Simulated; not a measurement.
# BFH5InSSi: a few dozen steps of dynamics

What does BFH5InSSi do in its first 25 fs at constant energy, with the temperature set to 500 K?

Method: BLYP/def2-SVP; program: unnamed code, Gaussian basis.

### Step 1. Structure used throughout

The structure was relaxed beforehand with PBE0-D4 in a triple-zeta def2 set. In takes the def2 core potential; no spin-orbit term is included.

SMILES `B[SiH](F)[S][InH2]`, 10 atoms, charge 0, spin multiplicity 1.

Atoms are counted from 1 here; the program's logs count them from 0.

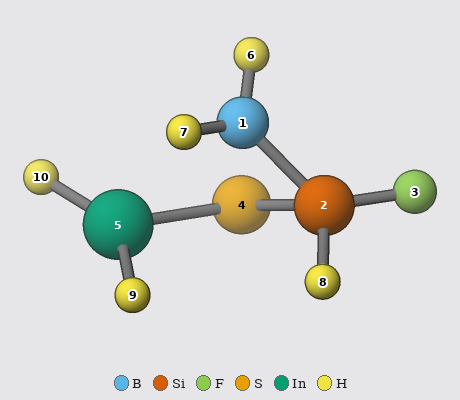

The geometry (boron blue, silicon orange, fluorine green, sulfur amber, indium teal, hydrogen yellow); atoms are numbered from 1 in the order of the file.

### Step 2. The run

The input, in.yaml:

```yaml
crystal:
  periodic: [false, false, false]
  atoms:
    - {symbol: B, position_ang: [1.063990, -0.276947, 0.274182]}
    - {symbol: Si, position_ang: [-0.342904, -1.596430, 0.172641]}
    - {symbol: F, position_ang: [-0.076299, -3.120121, -0.213041]}
    - {symbol: S, position_ang: [-0.000736, -0.280930, -1.522510]}
    - {symbol: In, position_ang: [-0.511420, 1.819196, -0.274037]}
    - {symbol: H, position_ang: [2.230552, -0.456661, 0.121355]}
    - {symbol: H, position_ang: [0.804840, 0.726732, 0.968598]}
    - {symbol: H, position_ang: [-1.721930, -1.517033, 0.701334]}
    - {symbol: H, position_ang: [-1.881769, 1.647665, 0.718022]}
    - {symbol: H, position_ang: [0.435678, 3.054530, -0.946554]}
basis:
  gaussian: {orbitals: def2-SVP}
hamiltonian: {xc: {name: BLYP}}
md: {timestep: 0.5 fs, n_steps: 50, ensemble: nve, temperature: 500, initial_velocities: maxwell_boltzmann, seed: 480}
```

Started as:

```
$ dft run in.yaml --threads 4 --pin off --events-out ev --progress --plain --max-ram 10444MiB
```

Output:

```text
Functional definition: BLYP
  name "BLYP"
  cite "Becke, Phys. Rev. A 38, 3098 (1988) doi:10.1103/PhysRevA.38.3098"
  cite "Lee, Yang & Parr, Phys. Rev. B 37, 785 (1988) doi:10.1103/PhysRevB.37.785"
  parameter beta = 0.0042
  parameter a = 0.04918
  parameter b = 0.132
  parameter c = 0.2533
  parameter d = 0.349
  exchange = b88_x(beta = beta)
  correlation = lyp_c(a = a, b = b, c = c, d = d)
1309 factors; their error is unknown
mean field evaluation 1: about -27344.8850 eV, gradient 5.0e1 eV
mean field evaluation 2: about -27330.3936 eV, gradient 8.7e1 eV
mean field evaluation 4: about -27351.8459 eV, gradient 6.3e0 eV
mean field evaluation 8: about -27351.9426 eV, gradient 1.8e-1 eV
mean field evaluation 16: about -27351.8755 eV, gradient 2.1e-4 eV
mean field -27351.87545899 eV, -1005.1628833507 hartree, gradient 6.9e-5 eV, S^2 0.000000; 0 other end points of the search recorded, 0 dependent functions left out
the calculation of the forces begins
reference -27351.87585480 eV, -1005.1628978965 hartree; 35, 35 occupied and 80, 80 virtual orbitals, 1309 factors
md step     0: t =     0.00 fs  T =   500.0 K  F+E_penalty+E_count = -27351.87545899 eV  E_kin = 0.517040 eV  conserved = -27351.35841899 eV  (28 SCF iters)
these checks for a lower state are left out or cut short: starts, cluster_reference, orbital_swaps, neighbouring_geometries, increment
1309 factors; their error is unknown
mean field -27351.85734429 eV, -1005.1622176479 hartree, gradient 1.3e-5 eV, S^2 0.000000; 0 other end points of the search recorded, 0 dependent functions left out
the calculation of the forces begins
reference -27351.85774006 eV, -1005.1622321920 hartree; 35, 35 occupied and 80, 80 virtual orbitals, 1309 factors
md step     1: t =     0.50 fs  T =   482.5 K  F+E_penalty+E_count = -27351.85734429 eV  E_kin = 0.498909 eV  conserved = -27351.35843540 eV  (30 SCF iters)
these checks for a lower state are left out or cut short: starts, cluster_reference, orbital_swaps, neighbouring_geometries, increment
1309 factors; their error is unknown
mean field evaluation 32: about -27351.8180 eV, gradient 1.3e-5 eV
mean field -27351.81799166 eV, -1005.1607714655 hartree, gradient 1.3e-5 eV, S^2 0.000000; 0 other end points of the search recorded, 0 dependent functions left out
the calculation of the forces begins
reference -27351.81838741 eV, -1005.1607860090 hartree; 35, 35 occupied and 80, 80 virtual orbitals, 1309 factors
md step     2: t =     1.00 fs  T =   444.7 K  F+E_penalty+E_count = -27351.81799166 eV  E_kin = 0.459901 eV  conserved = -27351.35809058 eV  (31 SCF iters)
[... from here on, the SCF cycles and remarks between the steps are left out ...]
md step     3: t =     1.50 fs  T =   393.3 K  F+E_penalty+E_count = -27351.76407923 eV  E_kin = 0.406717 eV  conserved = -27351.35736197 eV  (31 SCF iters)
md step     4: t =     2.00 fs  T =   340.0 K  F+E_penalty+E_count = -27351.70794265 eV  E_kin = 0.351539 eV  conserved = -27351.35640338 eV  (31 SCF iters)
md step     5: t =     2.50 fs  T =   299.2 K  F+E_penalty+E_count = -27351.66499270 eV  E_kin = 0.309434 eV  conserved = -27351.35555877 eV  (31 SCF iters)
md step     6: t =     3.00 fs  T =   283.6 K  F+E_penalty+E_count = -27351.64844576 eV  E_kin = 0.293227 eV  conserved = -27351.35521849 eV  (31 SCF iters)
md step     7: t =     3.50 fs  T =   297.8 K  F+E_penalty+E_count = -27351.66355011 eV  E_kin = 0.307979 eV  conserved = -27351.35557121 eV  (31 SCF iters)
md step     8: t =     4.00 fs  T =   336.9 K  F+E_penalty+E_count = -27351.70486813 eV  E_kin = 0.348415 eV  conserved = -27351.35645320 eV  (31 SCF iters)
md step     9: t =     4.50 fs  T =   388.0 K  F+E_penalty+E_count = -27351.75865944 eV  E_kin = 0.401194 eV  conserved = -27351.35746495 eV  (31 SCF iters)
md step    10: t =     5.00 fs  T =   435.7 K  F+E_penalty+E_count = -27351.80879032 eV  E_kin = 0.450563 eV  conserved = -27351.35822705 eV  (31 SCF iters)
md step    11: t =     5.50 fs  T =   468.0 K  F+E_penalty+E_count = -27351.84249958 eV  E_kin = 0.483940 eV  conserved = -27351.35855968 eV  (32 SCF iters)
md step    12: t =     6.00 fs  T =   478.6 K  F+E_penalty+E_count = -27351.85335540 eV  E_kin = 0.494867 eV  conserved = -27351.35848873 eV  (31 SCF iters)
md step    13: t =     6.50 fs  T =   467.1 K  F+E_penalty+E_count = -27351.84116557 eV  E_kin = 0.483019 eV  conserved = -27351.35814645 eV  (31 SCF iters)
md step    14: t =     7.00 fs  T =   437.5 K  F+E_penalty+E_count = -27351.81014120 eV  E_kin = 0.452458 eV  conserved = -27351.35768346 eV  (31 SCF iters)
md step    15: t =     7.50 fs  T =   396.0 K  F+E_penalty+E_count = -27351.76668072 eV  E_kin = 0.409468 eV  conserved = -27351.35721262 eV  (31 SCF iters)
md step    16: t =     8.00 fs  T =   348.9 K  F+E_penalty+E_count = -27351.71759887 eV  E_kin = 0.360796 eV  conserved = -27351.35680299 eV  (31 SCF iters)
md step    17: t =     8.50 fs  T =   302.2 K  F+E_penalty+E_count = -27351.66899850 eV  E_kin = 0.312513 eV  conserved = -27351.35648563 eV  (32 SCF iters)
md step    18: t =     9.00 fs  T =   260.6 K  F+E_penalty+E_count = -27351.62570211 eV  E_kin = 0.269434 eV  conserved = -27351.35626859 eV  (30 SCF iters)
md step    19: t =     9.50 fs  T =   227.2 K  F+E_penalty+E_count = -27351.59105801 eV  E_kin = 0.234912 eV  conserved = -27351.35614587 eV  (32 SCF iters)
md step    20: t =    10.00 fs  T =   203.9 K  F+E_penalty+E_count = -27351.56697486 eV  E_kin = 0.210868 eV  conserved = -27351.35610700 eV  (32 SCF iters)
md step    21: t =    10.50 fs  T =   191.4 K  F+E_penalty+E_count = -27351.55406947 eV  E_kin = 0.197933 eV  conserved = -27351.35613689 eV  (31 SCF iters)
md step    22: t =    11.00 fs  T =   189.2 K  F+E_penalty+E_count = -27351.55188375 eV  E_kin = 0.195665 eV  conserved = -27351.35621917 eV  (31 SCF iters)
md step    23: t =    11.50 fs  T =   196.1 K  F+E_penalty+E_count = -27351.55913835 eV  E_kin = 0.202802 eV  conserved = -27351.35633679 eV  (31 SCF iters)
md step    24: t =    12.00 fs  T =   210.4 K  F+E_penalty+E_count = -27351.57400974 eV  E_kin = 0.217538 eV  conserved = -27351.35647192 eV  (31 SCF iters)
md step    25: t =    12.50 fs  T =   230.0 K  F+E_penalty+E_count = -27351.59441304 eV  E_kin = 0.237802 eV  conserved = -27351.35661090 eV  (30 SCF iters)
md step    26: t =    13.00 fs  T =   252.9 K  F+E_penalty+E_count = -27351.61823581 eV  E_kin = 0.261489 eV  conserved = -27351.35674677 eV  (31 SCF iters)
md step    27: t =    13.50 fs  T =   277.1 K  F+E_penalty+E_count = -27351.64345595 eV  E_kin = 0.286570 eV  conserved = -27351.35688574 eV  (31 SCF iters)
md step    28: t =    14.00 fs  T =   300.8 K  F+E_penalty+E_count = -27351.66806170 eV  E_kin = 0.311013 eV  conserved = -27351.35704882 eV  (31 SCF iters)
md step    29: t =    14.50 fs  T =   321.5 K  F+E_penalty+E_count = -27351.68976092 eV  E_kin = 0.332497 eV  conserved = -27351.35726438 eV  (31 SCF iters)
md step    30: t =    15.00 fs  T =   336.6 K  F+E_penalty+E_count = -27351.70560984 eV  E_kin = 0.348066 eV  conserved = -27351.35754361 eV  (31 SCF iters)
md step    31: t =    15.50 fs  T =   342.4 K  F+E_penalty+E_count = -27351.71190640 eV  E_kin = 0.354056 eV  conserved = -27351.35785057 eV  (30 SCF iters)
md step    32: t =    16.00 fs  T =   335.3 K  F+E_penalty+E_count = -27351.70480434 eV  E_kin = 0.346727 eV  conserved = -27351.35807745 eV  (31 SCF iters)
md step    33: t =    16.50 fs  T =   313.2 K  F+E_penalty+E_count = -27351.68195027 eV  E_kin = 0.323888 eV  conserved = -27351.35806230 eV  (31 SCF iters)
md step    34: t =    17.00 fs  T =   277.7 K  F+E_penalty+E_count = -27351.64481576 eV  E_kin = 0.287145 eV  conserved = -27351.35767126 eV  (31 SCF iters)
md step    35: t =    17.50 fs  T =   235.5 K  F+E_penalty+E_count = -27351.60047845 eV  E_kin = 0.243553 eV  conserved = -27351.35692547 eV  (31 SCF iters)
md step    36: t =    18.00 fs  T =   198.2 K  F+E_penalty+E_count = -27351.56103302 eV  E_kin = 0.204950 eV  conserved = -27351.35608312 eV  (31 SCF iters)
md step    37: t =    18.50 fs  T =   178.0 K  F+E_penalty+E_count = -27351.53958705 eV  E_kin = 0.184036 eV  conserved = -27351.35555098 eV  (31 SCF iters)
md step    38: t =    19.00 fs  T =   182.4 K  F+E_penalty+E_count = -27351.54425526 eV  E_kin = 0.188632 eV  conserved = -27351.35562300 eV  (31 SCF iters)
md step    39: t =    19.50 fs  T =   210.5 K  F+E_penalty+E_count = -27351.57390456 eV  E_kin = 0.217651 eV  conserved = -27351.35625355 eV  (31 SCF iters)
md step    40: t =    20.00 fs  T =   253.1 K  F+E_penalty+E_count = -27351.61878716 eV  E_kin = 0.261686 eV  conserved = -27351.35710096 eV  (31 SCF iters)
md step    41: t =    20.50 fs  T =   297.6 K  F+E_penalty+E_count = -27351.66550249 eV  E_kin = 0.307719 eV  conserved = -27351.35778394 eV  (31 SCF iters)
md step    42: t =    21.00 fs  T =   333.2 K  F+E_penalty+E_count = -27351.70269661 eV  E_kin = 0.344596 eV  conserved = -27351.35810019 eV  (31 SCF iters)
md step    43: t =    21.50 fs  T =   354.2 K  F+E_penalty+E_count = -27351.72430480 eV  E_kin = 0.366246 eV  conserved = -27351.35805930 eV  (31 SCF iters)
md step    44: t =    22.00 fs  T =   359.6 K  F+E_penalty+E_count = -27351.72968697 eV  E_kin = 0.371896 eV  conserved = -27351.35779095 eV  (31 SCF iters)
md step    45: t =    22.50 fs  T =   352.4 K  F+E_penalty+E_count = -27351.72188031 eV  E_kin = 0.364440 eV  conserved = -27351.35744049 eV  (31 SCF iters)
md step    46: t =    23.00 fs  T =   336.9 K  F+E_penalty+E_count = -27351.70547539 eV  E_kin = 0.348363 eV  conserved = -27351.35711224 eV  (31 SCF iters)
md step    47: t =    23.50 fs  T =   317.3 K  F+E_penalty+E_count = -27351.68500876 eV  E_kin = 0.328151 eV  conserved = -27351.35685804 eV  (31 SCF iters)
md step    48: t =    24.00 fs  T =   297.3 K  F+E_penalty+E_count = -27351.66410713 eV  E_kin = 0.307419 eV  conserved = -27351.35668792 eV  (31 SCF iters)
md step    49: t =    24.50 fs  T =   279.2 K  F+E_penalty+E_count = -27351.64525970 eV  E_kin = 0.288673 eV  conserved = -27351.35658686 eV  (31 SCF iters)
these checks for a lower state are left out or cut short: starts, cluster_reference, orbital_swaps, neighbouring_geometries, increment
1309 factors; their error is unknown
mean field -27351.62999329 eV, -1005.1538626528 hartree, gradient 1.7e-5 eV, S^2 0.000000; 0 other end points of the search recorded, 0 dependent functions left out
the calculation of the forces begins
reference -27351.63038775 eV, -1005.1538771487 hartree; 35, 35 occupied and 80, 80 virtual orbitals, 1309 factors
1309 factors; their error is unknown
mean field evaluation 416: about -27351.6815 eV, gradient 2.1e0 eV
mean field -27351.62999329 eV, -1005.1538626528 hartree, gradient 1.7e-5 eV, S^2 0.000000; 1 other end points of the search recorded, 0 dependent functions left out
the calculation of the forces begins
reference -27351.63038775 eV, -1005.1538771487 hartree; 35, 35 occupied and 80, 80 virtual orbitals, 1309 factors
md step    50: t =    25.00 fs  T =   264.5 K  F+E_penalty+E_count = -27351.62999329 eV  E_kin = 0.273465 eV  conserved = -27351.35652829 eV  (29 SCF iters)
Total energy: -27351.63038775 eV, -1005.1538771487 hartree
Atom 0 at     1.119805    -0.298855     0.392097 Å, force    -0.543252     1.349562     0.316565 eV/Å
Atom 1 at    -0.363830    -1.568608     0.269520 Å, force     0.271835    -0.756066    -1.036827 eV/Å
Atom 2 at    -0.070121    -3.119546    -0.277876 Å, force    -0.138604     0.684972     0.511417 eV/Å
Atom 3 at    -0.007349    -0.284412    -1.621313 Å, force    -0.051117    -0.274693     0.965200 eV/Å
Atom 4 at    -0.510235     1.812536    -0.276524 Å, force    -0.163285     0.907173    -0.124270 eV/Å
Atom 5 at     2.313135    -0.419089     0.221263 Å, force    -0.185945    -0.007925     0.100016 eV/Å
Atom 6 at     0.745279     0.914869     1.012076 Å, force     0.820660    -1.696712    -0.436705 eV/Å
Atom 7 at    -1.730102    -1.627022     0.916088 Å, force     0.270742     0.176305    -0.186489 eV/Å
Atom 8 at    -1.853779     1.610507     0.794130 Å, force    -0.195489    -0.053683    -0.011203 eV/Å
Atom 9 at     0.336219     3.294312    -0.696828 Å, force    -0.085544    -0.328933    -0.097705 eV/Å
Dipole moment:    -0.202439     0.272329     0.243900 e Å
```

Wall time 74 s (4 threads of Intel Xeon Platinum 8175M at 2.50GHz, shared host).

### Step 3. Frames and traces

One row in 4; energies are counted from the first frame:

| time (fs) | T (K) | potential (meV) | conserved (meV) | B1–H7 (Å) |
| --- | --- | --- | --- | --- |
| 0.0 | 500 | 0.0 | 0.00 | 1.248 |
| 2.0 | 340 | 167.5 | 2.02 | 1.137 |
| 4.0 | 337 | 170.6 | 1.97 | 1.133 |
| 6.0 | 479 | 22.1 | -0.07 | 1.240 |
| 8.0 | 349 | 157.9 | 1.62 | 1.363 |
| 10.0 | 204 | 308.5 | 2.31 | 1.434 |
| 12.0 | 210 | 301.4 | 1.95 | 1.429 |
| 14.0 | 301 | 207.4 | 1.37 | 1.349 |
| 16.0 | 335 | 170.7 | 0.34 | 1.222 |
| 18.0 | 198 | 314.4 | 2.34 | 1.123 |
| 20.0 | 253 | 256.7 | 1.32 | 1.145 |
| 22.0 | 360 | 145.8 | 0.63 | 1.264 |
| 24.0 | 297 | 211.4 | 1.73 | 1.378 |

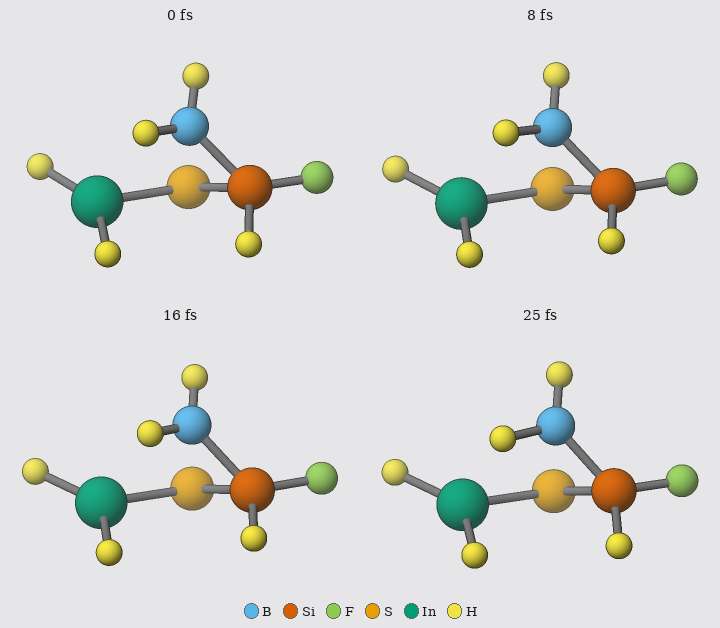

Four frames; sticks are those of the first frame.

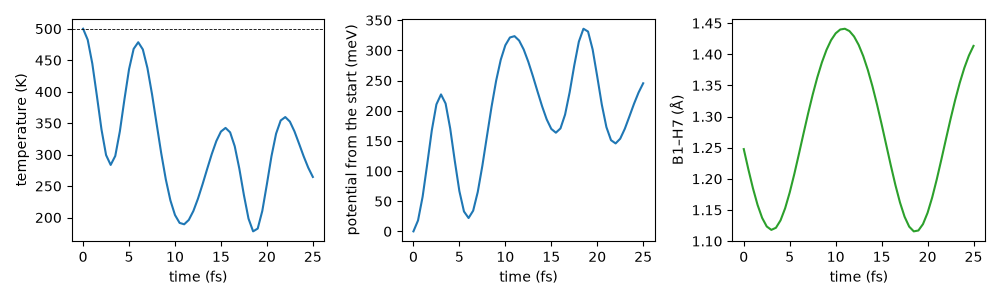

Temperature (the set value dashed), potential energy and the bond that swings most.

Positions (Å) and forces (eV/Å) at 25.0 fs:

```xyz
10

B     1.120   -0.299    0.392   -0.543    1.350    0.317
Si   -0.364   -1.569    0.270    0.272   -0.756   -1.037
F    -0.070   -3.120   -0.278   -0.139    0.685    0.511
S    -0.007   -0.284   -1.621   -0.051   -0.275    0.965
In   -0.510    1.813   -0.277   -0.163    0.907   -0.124
H     2.313   -0.419    0.221   -0.186   -0.008    0.100
H     0.745    0.915    1.012    0.821   -1.697   -0.437
H    -1.730   -1.627    0.916    0.271    0.176   -0.186
H    -1.854    1.611    0.794   -0.195   -0.054   -0.011
H     0.336    3.294   -0.697   -0.086   -0.329   -0.098
```

### Step 4. Outcome

| quantity | value |
| --- | --- |
| length | 50 steps of 0.5 fs |
| temperature, first and last frame | 500, 264 K |
| temperature, second half | mean 286 K, from 178 to 360 K |
| swing of the potential | 336 meV |
| largest change of the conserved energy | 3.20 meV |
| range of B1–H7 | 1.116 to 1.441 Å |

In words: The temperature starts at 500 K and ranges from 178 to 500 K; in so small a system it swings widely. The conserved energy moves by 3.20 meV, 1.0 % of the potential's swing, so the step is short enough for this stretch. B1–H7 swings most, by 0.33 Å; no bond breaks. A run of 25 fs gives no averages.
